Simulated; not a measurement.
# The crystal structure of AlNi₃

AlNi₃, cubic, space group Pm3̄m (No. 221), with a = 3.519 Å. Cell and atoms were relaxed with PBEsol.

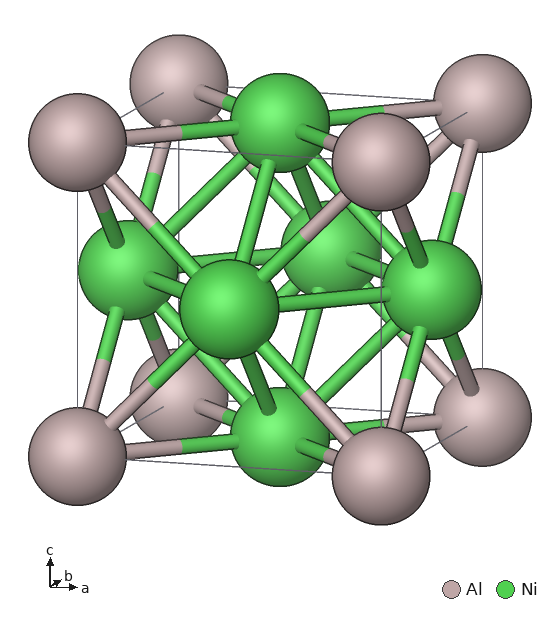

An atom on a face belongs half to this cell, one on an edge a quarter and one at a corner an eighth, since the neighbouring cells share it. That gives:

| element | place | drawn | share of each | atoms |
| --- | --- | --- | --- | --- |
| Al | at a corner | 8 | 1/8 | 1 |
| Ni | on a face | 6 | 1/2 | 3 |

So the cell holds 1 Al and 3 Ni, which is one formula unit of AlNi₃.

Its volume is 43.59 Å³ and the atoms in it weigh 203.06 u, so the density is 203.06 × 1.6605 / 43.59 = 7.74 g/cm³.

Run time: 43 s on 1 thread of Arm Neoverse V1, shared host (cell relaxation, PBEsol, spin-polarised, AlNi3, 4 atoms, k-mesh 11×11×11, cutoff 420 eV).
